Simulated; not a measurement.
Single-point calculation, with input and output: ZrMn2 (part 1 of 3)

The run: single-point calculation of ZrMn2 (Fd-3m, 6 atoms in the cell). Method and program: DFT r2SCAN, scalar-relativistic, plane waves, PAW, spin-polarised.

The structure derives from a Materials Project entry. Figures and captions count atoms from 1; the log counts them from 0 in places.

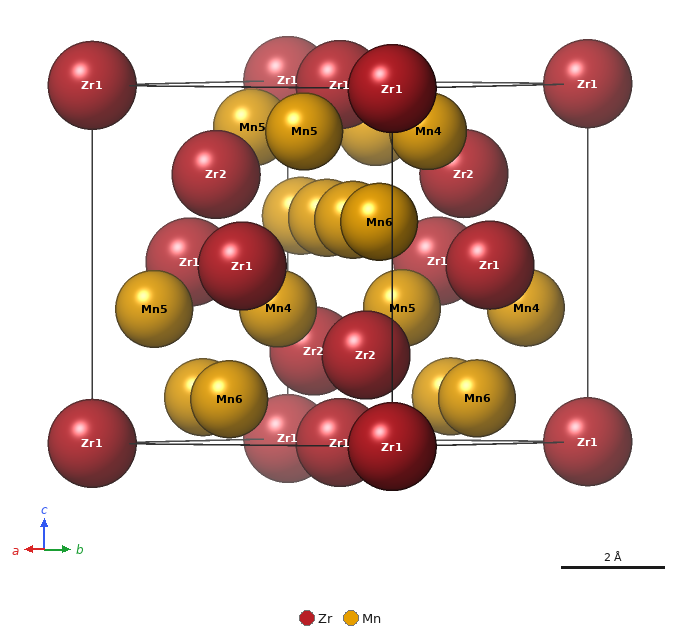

Fig. 1: The structure (spheres-only view of the cell 4 times as large as that of the calculation, set on its symmetry axes, seen at an oblique angle; atoms are numbered from 1 in the order of the input). An atom can appear more than once, as a periodic image.

### Input file
```yaml
crystal:
  lattice:
    - [0.0, 3.5081745891, 3.5081745891]
    - [3.5081745891, 0.0, 3.5081745891]
    - [3.5081745891, 3.5081745891, 0.0]
  atoms:
    - { symbol: Zr, position: [0.0, 0.0, 0.0], spin: 1.0 }
    - { symbol: Zr, position: [0.25, 0.25, 0.25], spin: 1.0 }
    - { symbol: Mn, position: [0.625, 0.625, 0.625], spin: 4.0 }
    - { symbol: Mn, position: [0.125, 0.625, 0.625], spin: 4.0 }
    - { symbol: Mn, position: [0.625, 0.125, 0.625], spin: 4.0 }
    - { symbol: Mn, position: [0.625, 0.625, 0.125], spin: 4.0 }
basis:
  ecutwfc: 500
kpoints:
  mp_grid: { grid: [10, 10, 10] }
hamiltonian:
  xc: r2scan
scf:
  occupations: { method: gaussian, width: 0.1 }
  lower_state_search: "off"
output:
  forces: true
  stress: true
  eigenvalues: true
  populations: true
magnetization:
  spin_polarized: true
```

Launched with:
```bash
dft run input.yaml --threads 1 --pin off --max-ram 2560MiB --backend cpu --events-out ev --progress --plain --runs-dir out
```

### Log
```
Engine: dft, x86_64-unknown-linux-gnu
Pseudopotentials: kind: paw
Pseudopotential: Zr, paw, valence charge 12, recommended cutoff 500 eV (meta_gga), Zr.paw
Pseudopotential: Mn, paw, valence charge 15, recommended cutoff 500 eV (meta_gga), Mn.paw
Functional definition: r2SCAN
  parameter k0 = 0.174
  parameter k1 = 0.065
  parameter a1 = 4.9479
  exchange = r2scan_x(k0 = k0, k1 = k1, a1 = a1)
  correlation = r2scan_c
Crystal: 6 atoms, lattice volume = 86.352 Å³
Basis set: ecut = 500 eV, 2133 PW (Γ), exchange–correlation on 160×160×160 points (64 copies of the dense FFT grid, shifted against one another)
Bands: 62, of which v1, the nominal top of the filled ones, is band 42 counted from 1 (41 counted from 0)
Symmetry: 48 space group operations
Space group: Fd-3m (ITA 227), of the structure as read, at distance tolerance 4.4e-5 Å
Magnetic group: BNS 227.128 (UNI 1630), of the structure as read, at distance tolerance 4.4e-5 Å
k-points: 47 of 1000
Non-local potential: Zr, projectors of the file, l = 0: 3, l = 1: 2, l = 2: 2, l = 3: 2
Non-local potential: Mn, projectors of the file, l = 0: 3, l = 1: 2, l = 2: 3, l = 3: 1
PAW form: soft (Blöchl's): semilocal exchange-correlation on the pseudo side does not see the compensation charge
PAW frozen core: Zr, regenerated for the run's functional (the file was generated under x = pbe(κ = 0.804, μ = 0.2195149727645171), c = pbe(β = 0.06672455060314922))
PAW frozen core: Mn, regenerated for the run's functional (the file was generated under x = pbe(κ = 0.804, μ = 0.2195149727645171), c = pbe(β = 0.06672455060314922))
PAW one-centre angular grid: Zr, 590 points (default); XC on 160 Gauss nodes
PAW one-centre angular grid: Mn, 590 points (default); XC on 160 Gauss nodes
Initial density: superposition of atomic densities (chi_scale 0.1, normalization cell)
Starting moments: Σ|m| = 18 μB on 6 of 6 sites
Initial wavefunctions: pseudopotential atomic-orbital guess
Functional: x = r2scan, c = r2scan; τ floored in thin density (d = 2e-4 eV/Å³)
```

The r2SCAN single point behind this (6 atoms in its input) took 1.8 min (wall time) on one thread of Intel Xeon Platinum 8581C (Emerald Rapids), with a peak memory of 0.98 GiB. The host was shared with other jobs. The program was a development build.
